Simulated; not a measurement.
# Na interstitial in CdS: how the atoms around it move

A Na interstitial in CdS, a crystal with space group F4̄3m: charge state +1, in a supercell of 55 atoms. The atoms were relaxed with r²SCAN.

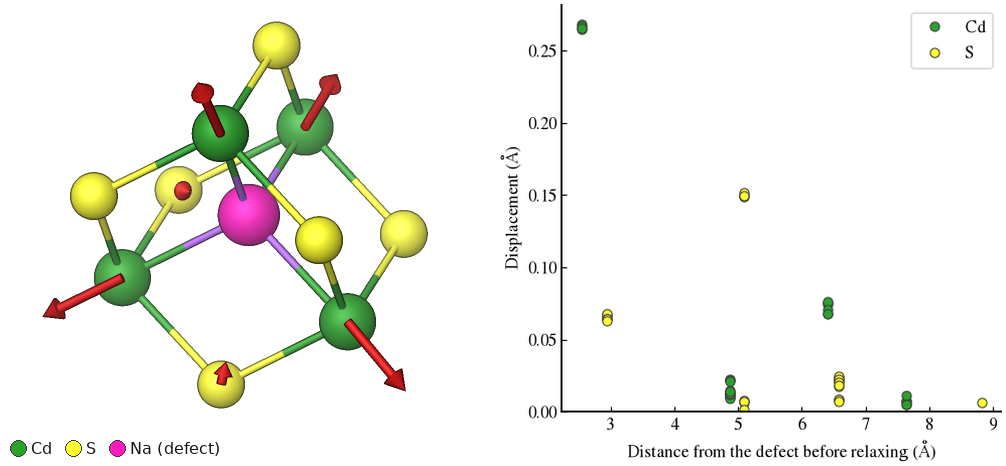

Left: the surroundings of the defect before relaxing, with arrows 6 times as long as the displacements. Right: how far each other atom moves.

The nearest neighbours of the Na atom are four Cd. Their distance from it grows from 2.55 to 2.81 Å on average. Six S from farther out come as near as that, 2.87 Å away. The largest displacement of another atom is 0.27 Å; beyond 6.2 Å, half the shortest distance between a defect and its periodic image, no atom moves by more than 0.08 Å.

Cost of the run (relaxation of atoms, r2SCAN, NaCd27S27, 55 atoms, charge +1, k-mesh 1×1×1, cutoff 500 eV): 5.5 min of wall time on 4 threads of Arm Neoverse V1, shared host.
